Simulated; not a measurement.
**Molecular dynamics, with input and output: C₃H₇Cl₂Ga (part 1 of 2)**

The run: molecular dynamics of C₃H₇Cl₂Ga, SMILES C[CH](C)[Ga]([Cl])[Cl]. Method and program: UKS r2SCAN/def2-SVP.

The geometry comes from this level: PBE0-D4/def2-TZVP.

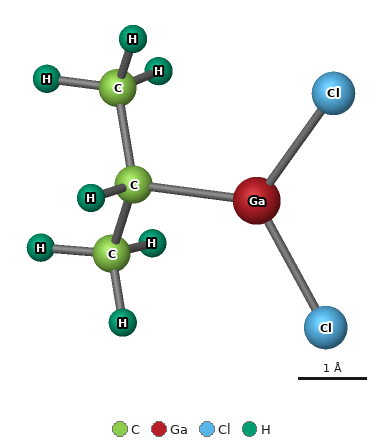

The structure as given in the input (ball-and-stick view, seen at a tilt). Sticks mark near contacts. Bond lengths as drawn: Cl–Ga 2.14 Å, C–C 1.52 Å, C–Ga 1.97 Å and C–H 1.09 to 1.10 Å.

**Input**
```yaml
crystal:
  periodic: [false, false, false]
  atoms:
    - {symbol: C, position_ang: [0.535108, -0.449011, -1.326427]}
    - {symbol: C, position_ang: [0.374517, 0.214932, 0.035113]}
    - {symbol: C, position_ang: [0.483100, -0.772224, 1.190243]}
    - {symbol: Ga, position_ang: [-1.293881, 1.259165, 0.135215]}
    - {symbol: Cl, position_ang: [-2.249087, 2.106094, -1.586724]}
    - {symbol: Cl, position_ang: [-2.308433, 1.667331, 1.978836]}
    - {symbol: H, position_ang: [-0.225329, -1.217362, -1.490935]}
    - {symbol: H, position_ang: [1.511479, -0.940728, -1.394341]}
    - {symbol: H, position_ang: [0.462780, 0.266162, -2.148273]}
    - {symbol: H, position_ang: [1.156857, 0.976532, 0.149246]}
    - {symbol: H, position_ang: [-0.278980, -1.553605, 1.123969]}
    - {symbol: H, position_ang: [0.373209, -0.287444, 2.162385]}
    - {symbol: H, position_ang: [1.458660, -1.269843, 1.171693]}
basis:
  gaussian: {orbitals: def2-SVP}
magnetization: {spin_polarized: true, initial_magnetization: 0}
hamiltonian: {xc: {name: r2SCAN}}
md: {timestep: 0.5 fs, n_steps: 50, ensemble: nve, temperature: 1500, initial_velocities: maxwell_boltzmann, seed: 986}
```

Run on 4 threads of Arm Neoverse V1, 23 GiB of memory available, shared host.

Launched with:
```bash
dft run in.yaml --threads 4 --pin off --events-out ev --progress --plain --max-ram 11315MiB
```

**Output**
```
Functional definition: r2SCAN
  name "r2SCAN"
  cite "Furness, Kaplan, Ning, Perdew & Sun, J. Phys. Chem. Lett. 11, 8208 (2020) doi:10.1021/acs.jpclett.0c02405"
  cite "Furness, Kaplan, Ning, Perdew & Sun, J. Phys. Chem. Lett. 11, 9248 (2020) doi:10.1021/acs.jpclett.0c03077"
  parent r2scan
  parameter k0 = 0.174
  parameter k1 = 0.065
  parameter a1 = 4.9479
  exchange = r2scan_x(k0 = k0, k1 = k1, a1 = a1)
  correlation = r2scan_c
1625 factors; their error is unknown
mean field evaluation 1: about -80620.3944 eV, gradient 4.8e1 eV
mean field evaluation 2: about -80598.3850 eV, gradient 8.0e1 eV
mean field evaluation 4: about -80631.3843 eV, gradient 5.3e0 eV
mean field evaluation 8: about -80631.5201 eV, gradient 1.5e-1 eV
mean field evaluation 16: about -80631.4369 eV, gradient 8.6e-5 eV
mean field -80631.43685549 eV, -2963.1506504884 hartree, gradient 8.7e-5 eV, S^2 0.000000; 0 other end points of the search recorded, 0 dependent functions left out
the calculation of the forces begins
reference -80631.43686882 eV, -2963.1506509784 hartree; 45, 45 occupied and 100, 100 virtual orbitals, 1625 factors
md step     0: t =     0.00 fs  T =  1500.0 K  F+E_penalty+E_count = -80631.43685549 eV  E_kin = 2.132790 eV  conserved = -80629.30406551 eV  (31 SCF iters)
these checks for a lower state are left out or cut short: starts, cluster_reference, orbital_swaps, neighbouring_geometries, increment
1625 factors; their error is unknown
mean field -80631.34157652 eV, -2963.1471490508 hartree, gradient 1.4e-5 eV, S^2 0.000000; 0 other end points of the search recorded, 0 dependent functions left out
the calculation of the forces begins
reference -80631.34158983 eV, -2963.1471495398 hartree; 45, 45 occupied and 100, 100 virtual orbitals, 1625 factors
md step     1: t =     0.50 fs  T =  1433.8 K  F+E_penalty+E_count = -80631.34157652 eV  E_kin = 2.038643 eV  conserved = -80629.30293357 eV  (33 SCF iters)
[... from here on the SCF iterations and repeated set-up lines of each step are left out, up to the last step ...]
md step     2: t =     1.00 fs  T =  1291.5 K  F+E_penalty+E_count = -80631.13525894 eV  E_kin = 1.836341 eV  conserved = -80629.29891763 eV  (33 SCF iters)
md step     3: t =     1.50 fs  T =  1117.5 K  F+E_penalty+E_count = -80630.88234728 eV  E_kin = 1.588873 eV  conserved = -80629.29347395 eV  (33 SCF iters)
md step     4: t =     2.00 fs  T =   968.5 K  F+E_penalty+E_count = -80630.66669748 eV  E_kin = 1.377072 eV  conserved = -80629.28962554 eV  (34 SCF iters)
md step     5: t =     2.50 fs  T =   884.2 K  F+E_penalty+E_count = -80630.54690828 eV  E_kin = 1.257173 eV  conserved = -80629.28973515 eV  (34 SCF iters)
md step     6: t =     3.00 fs  T =   864.4 K  F+E_penalty+E_count = -80630.52226926 eV  E_kin = 1.229042 eV  conserved = -80629.29322729 eV  (34 SCF iters)
md step     7: t =     3.50 fs  T =   874.4 K  F+E_penalty+E_count = -80630.54049095 eV  E_kin = 1.243232 eV  conserved = -80629.29725902 eV  (34 SCF iters)
md step     8: t =     4.00 fs  T =   871.3 K  F+E_penalty+E_count = -80630.53836096 eV  E_kin = 1.238917 eV  conserved = -80629.29944423 eV  (35 SCF iters)
md step     9: t =     4.50 fs  T =   828.9 K  F+E_penalty+E_count = -80630.47789791 eV  E_kin = 1.178620 eV  conserved = -80629.29927820 eV  (35 SCF iters)
md step    10: t =     5.00 fs  T =   744.6 K  F+E_penalty+E_count = -80630.35629114 eV  E_kin = 1.058740 eV  conserved = -80629.29755112 eV  (35 SCF iters)
md step    11: t =     5.50 fs  T =   633.4 K  F+E_penalty+E_count = -80630.19593245 eV  E_kin = 0.900653 eV  conserved = -80629.29527947 eV  (35 SCF iters)
md step    12: t =     6.00 fs  T =   517.9 K  F+E_penalty+E_count = -80630.02955570 eV  E_kin = 0.736396 eV  conserved = -80629.29315973 eV  (35 SCF iters)
md step    13: t =     6.50 fs  T =   420.4 K  F+E_penalty+E_count = -80629.88921521 eV  E_kin = 0.597703 eV  conserved = -80629.29151219 eV  (35 SCF iters)
md step    14: t =     7.00 fs  T =   358.8 K  F+E_penalty+E_count = -80629.80062116 eV  E_kin = 0.510190 eV  conserved = -80629.29043125 eV  (36 SCF iters)
md step    15: t =     7.50 fs  T =   345.4 K  F+E_penalty+E_count = -80629.78098331 eV  E_kin = 0.491040 eV  conserved = -80629.28994295 eV  (35 SCF iters)
md step    16: t =     8.00 fs  T =   385.4 K  F+E_penalty+E_count = -80629.83811443 eV  E_kin = 0.548015 eV  conserved = -80629.29009979 eV  (36 SCF iters)
md step    17: t =     8.50 fs  T =   477.1 K  F+E_penalty+E_count = -80629.96941926 eV  E_kin = 0.678435 eV  conserved = -80629.29098413 eV  (35 SCF iters)
md step    18: t =     9.00 fs  T =   610.5 K  F+E_penalty+E_count = -80630.16070181 eV  E_kin = 0.868065 eV  conserved = -80629.29263648 eV  (34 SCF iters)
md step    19: t =     9.50 fs  T =   767.2 K  F+E_penalty+E_count = -80630.38585534 eV  E_kin = 1.090907 eV  conserved = -80629.29494861 eV  (34 SCF iters)
md step    20: t =    10.00 fs  T =   922.3 K  F+E_penalty+E_count = -80630.60896272 eV  E_kin = 1.311377 eV  conserved = -80629.29758585 eV  (35 SCF iters)
md step    21: t =    10.50 fs  T =  1047.9 K  F+E_penalty+E_count = -80630.78990516 eV  E_kin = 1.489930 eV  conserved = -80629.29997563 eV  (35 SCF iters)
md step    22: t =    11.00 fs  T =  1119.8 K  F+E_penalty+E_count = -80630.89355879 eV  E_kin = 1.592190 eV  conserved = -80629.30136901 eV  (34 SCF iters)
md step    23: t =    11.50 fs  T =  1125.5 K  F+E_penalty+E_count = -80630.90134790 eV  E_kin = 1.600299 eV  conserved = -80629.30104895 eV  (33 SCF iters)
md step    24: t =    12.00 fs  T =  1071.2 K  F+E_penalty+E_count = -80630.82176076 eV  E_kin = 1.523036 eV  conserved = -80629.29872483 eV  (34 SCF iters)
md step    25: t =    12.50 fs  T =   983.6 K  F+E_penalty+E_count = -80630.69364687 eV  E_kin = 1.398592 eV  conserved = -80629.29505506 eV  (33 SCF iters)
md step    26: t =    13.00 fs  T =   902.4 K  F+E_penalty+E_count = -80630.57494672 eV  E_kin = 1.283120 eV  conserved = -80629.29182681 eV  (33 SCF iters)
md step    27: t =    13.50 fs  T =   861.0 K  F+E_penalty+E_count = -80630.51529034 eV  E_kin = 1.224193 eV  conserved = -80629.29109743 eV  (34 SCF iters)
md step    28: t =    14.00 fs  T =   866.8 K  F+E_penalty+E_count = -80630.52595014 eV  E_kin = 1.232521 eV  conserved = -80629.29342925 eV  (33 SCF iters)
md step    29: t =    14.50 fs  T =   896.7 K  F+E_penalty+E_count = -80630.57203257 eV  E_kin = 1.274919 eV  conserved = -80629.29711364 eV  (34 SCF iters)
md step    30: t =    15.00 fs  T =   912.4 K  F+E_penalty+E_count = -80630.59701042 eV  E_kin = 1.297283 eV  conserved = -80629.29972735 eV  (34 SCF iters)
md step    31: t =    15.50 fs  T =   884.8 K  F+E_penalty+E_count = -80630.55824346 eV  E_kin = 1.258124 eV  conserved = -80629.30011994 eV  (33 SCF iters)
md step    32: t =    16.00 fs  T =   806.6 K  F+E_penalty+E_count = -80630.44555817 eV  E_kin = 1.146895 eV  conserved = -80629.29866316 eV  (34 SCF iters)
md step    33: t =    16.50 fs  T =   690.1 K  F+E_penalty+E_count = -80630.27758271 eV  E_kin = 0.981249 eV  conserved = -80629.29633420 eV  (34 SCF iters)
md step    34: t =    17.00 fs  T =   558.5 K  F+E_penalty+E_count = -80630.08798708 eV  E_kin = 0.794045 eV  conserved = -80629.29394220 eV  (34 SCF iters)
md step    35: t =    17.50 fs  T =   436.8 K  F+E_penalty+E_count = -80629.91300058 eV  E_kin = 0.621062 eV  conserved = -80629.29193827 eV  (34 SCF iters)
md step    36: t =    18.00 fs  T =   346.9 K  F+E_penalty+E_count = -80629.78380400 eV  E_kin = 0.493273 eV  conserved = -80629.29053107 eV  (35 SCF iters)
md step    37: t =    18.50 fs  T =   304.4 K  F+E_penalty+E_count = -80629.72260813 eV  E_kin = 0.432769 eV  conserved = -80629.28983940 eV  (35 SCF iters)
md step    38: t =    19.00 fs  T =   316.8 K  F+E_penalty+E_count = -80629.74034168 eV  E_kin = 0.450377 eV  conserved = -80629.28996511 eV  (36 SCF iters)
md step    39: t =    19.50 fs  T =   382.6 K  F+E_penalty+E_count = -80629.83492622 eV  E_kin = 0.543960 eV  conserved = -80629.29096636 eV  (35 SCF iters)
md step    40: t =    20.00 fs  T =   490.7 K  F+E_penalty+E_count = -80629.99050962 eV  E_kin = 0.697733 eV  conserved = -80629.29277676 eV  (35 SCF iters)
md step    41: t =    20.50 fs  T =   621.5 K  F+E_penalty+E_count = -80630.17880353 eV  E_kin = 0.883665 eV  conserved = -80629.29513854 eV  (35 SCF iters)
md step    42: t =    21.00 fs  T =   749.6 K  F+E_penalty+E_count = -80630.36346966 eV  E_kin = 1.065884 eV  conserved = -80629.29758587 eV  (35 SCF iters)
md step    43: t =    21.50 fs  T =   849.7 K  F+E_penalty+E_count = -80630.50768222 eV  E_kin = 1.208182 eV  conserved = -80629.29949978 eV  (34 SCF iters)
md step    44: t =    22.00 fs  T =   902.8 K  F+E_penalty+E_count = -80630.58386163 eV  E_kin = 1.283605 eV  conserved = -80629.30025625 eV  (34 SCF iters)
md step    45: t =    22.50 fs  T =   902.8 K  F+E_penalty+E_count = -80630.58317547 eV  E_kin = 1.283713 eV  conserved = -80629.29946215 eV  (34 SCF iters)
md step    46: t =    23.00 fs  T =   860.8 K  F+E_penalty+E_count = -80630.52115323 eV  E_kin = 1.223948 eV  conserved = -80629.29720480 eV  (35 SCF iters)
md step    47: t =    23.50 fs  T =   802.9 K  F+E_penalty+E_count = -80630.43575338 eV  E_kin = 1.141584 eV  conserved = -80629.29416912 eV  (35 SCF iters)
md step    48: t =    24.00 fs  T =   762.6 K  F+E_penalty+E_count = -80630.37597041 eV  E_kin = 1.084311 eV  conserved = -80629.29165938 eV  (35 SCF iters)
md step    49: t =    24.50 fs  T =   766.5 K  F+E_penalty+E_count = -80630.38113039 eV  E_kin = 1.089881 eV  conserved = -80629.29124974 eV  (34 SCF iters)
these checks for a lower state are left out or cut short: starts, cluster_reference, orbital_swaps, neighbouring_geometries, increment
1625 factors; their error is unknown
mean field -80630.45729995 eV, -2963.1146524863 hartree, gradient 1.6e-5 eV, S^2 0.000000; 0 other end points of the search recorded, 0 dependent functions left out
the calculation of the forces begins
reference -80630.45731332 eV, -2963.1146529778 hartree; 45, 45 occupied and 100, 100 virtual orbitals, 1625 factors
1625 factors; their error is unknown
mean field evaluation 416: about -80630.5286 eV, gradient 1.8e0 eV
mean field -80630.45729995 eV, -2963.1146524863 hartree, gradient 2.1e-5 eV, S^2 0.000000; 1 other end points of the search recorded, 0 dependent functions left out
the calculation of the forces begins
reference -80630.45731332 eV, -2963.1146529778 hartree; 45, 45 occupied and 100, 100 virtual orbitals, 1625 factors
md step    50: t =    25.00 fs  T =   818.4 K  F+E_penalty+E_count = -80630.45729995 eV  E_kin = 1.163712 eV  conserved = -80629.29358747 eV  (34 SCF iters)
```

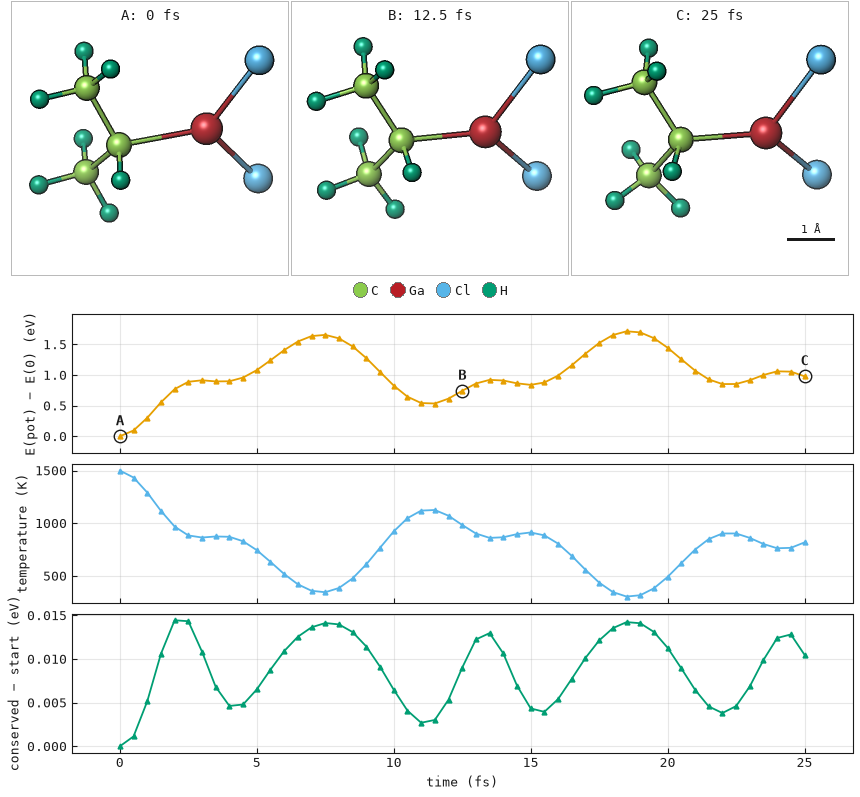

Frames of the molecular dynamics (ball-and-stick, seen at a tilt) above the curves, on which the letters mark them. The trajectory kept here has 51 frames over 25 fs. The temperature starts at 1500 K, ranges from 304 to 1500 K and averages 718 K over the second half. The potential energy ends 0.980 eV above its first value. The conserved quantity stays within 0.014 eV. After an unweighted best fit of the last frame on the first, the root-mean-square displacement is 0.22 Å, and H8 has moved furthest (0.42 Å).

```
Total energy: -80630.45731332 eV, -2963.1146529778 hartree
Atom 0 at     0.533789    -0.362278    -1.355666 Å, force    -4.338341     0.321277     1.793289 eV/Å
Atom 1 at     0.311015     0.196328     0.159884 Å, force     0.682486    -2.293681    -2.127822 eV/Å
Atom 2 at     0.411728    -0.912902     1.213835 Å, force     2.259736     0.322686    -1.500066 eV/Å
Atom 3 at    -1.232705     1.302449     0.089435 Å, force    -0.858491     0.091760     2.209890 eV/Å
Atom 4 at    -2.291307     2.033486    -1.548616 Å, force    -0.379368     0.391466    -0.903719 eV/Å
Atom 5 at    -2.343901     1.682205     1.995158 Å, force     0.471073    -0.093383    -0.767386 eV/Å
Atom 6 at     0.042987    -1.301547    -1.708843 Å, force    -0.003326     0.303077     0.837211 eV/Å
Atom 7 at     1.516116    -0.447474    -1.476142 Å, force     4.842182    -0.768821    -0.615339 eV/Å
Atom 8 at     0.224746     0.377799    -2.064655 Å, force    -0.381471     0.866509    -0.746302 eV/Å
Atom 9 at     1.209927     0.755476     0.313867 Å, force     0.688013     1.288272     0.069228 eV/Å
Atom 10 at    -0.427174    -1.552925     1.120815 Å, force    -1.034261    -1.107117     0.595691 eV/Å
Atom 11 at     0.622421    -0.463684     2.156441 Å, force    -0.685501     0.324318     1.471684 eV/Å
Atom 12 at     1.393146    -1.493004     1.065194 Å, force    -1.262731     0.353636    -0.316360 eV/Å
Dipole moment:     0.661953    -0.315077    -0.239359 e Å
```

**Trajectory as extended XYZ (Å, eV, eV/Å), 16 of the 51 frames kept, from step=0 to step=50**
```
13
Properties=species:S:1:pos:R:3:forces:R:3 step=0 time_fs=0.0 energy=-80631.43686 temperature=1500.0
C     0.5351   -0.4490   -1.3264   -0.0245   0.0939   0.1094
C     0.3745    0.2149    0.0351   -0.2507  -0.0714  -0.0147
C     0.4831   -0.7722    1.1902   -0.0208   0.1186  -0.0829
Ga   -1.2939    1.2592    0.1352    0.1442  -0.0769  -0.0069
Cl   -2.2491    2.1061   -1.5867   -0.0615   0.0576  -0.1352
Cl   -2.3084    1.6673    1.9788   -0.0665   0.0234   0.1432
H    -0.2253   -1.2174   -1.4909   -0.2157  -0.2215  -0.0533
H     1.5115   -0.9407   -1.3943    0.2708  -0.1404  -0.0301
H     0.4628    0.2662   -2.1483   -0.0164   0.1972  -0.2435
H     1.1569    0.9765    0.1492    0.2147   0.2616   0.0380
H    -0.2790   -1.5536    1.1240   -0.2164  -0.2266  -0.0132
H     0.3732   -0.2874    2.1624   -0.0273   0.1293   0.2846
H     1.4587   -1.2698    1.1717    0.2702  -0.1448   0.0048
13
Properties=species:S:1:pos:R:3:forces:R:3 step=3 time_fs=1.5 energy=-80630.88235 temperature=1117.5
C     0.5405   -0.4264   -1.3147   -3.6808  -0.3940   0.5295
C     0.3682    0.1941    0.0228   -1.1755   0.5324   1.0618
C     0.4623   -0.7836    1.2015    3.2652   0.3260  -3.0065
Ga   -1.2868    1.2620    0.1294   -0.1196  -0.2703   0.2456
Cl   -2.2502    2.0998   -1.5811   -0.1300   0.1666  -0.2896
Cl   -2.3123    1.6683    1.9820    0.0289   0.0287   0.0265
H    -0.2326   -1.2222   -1.4585    0.3405   0.2584  -0.0286
H     1.4367   -0.8871   -1.3609    3.6906  -1.8339  -0.3653
H     0.4303    0.2344   -2.1307   -0.0879   1.1709  -1.2105
H     1.0474    1.0218    0.1631    1.0042   0.5245   0.1158
H    -0.2549   -1.5242    1.0631   -1.5945  -1.7535   0.3096
H     0.4791   -0.2929    2.1035   -0.6604   1.2404   2.7165
H     1.4984   -1.2484    1.1595   -0.8809   0.0039  -0.1049
```

Cost: the run behind this (13 atoms in its input) needed 7.4 min on 4 threads of Arm Neoverse V1. The machine was shared, and the program was a development build.
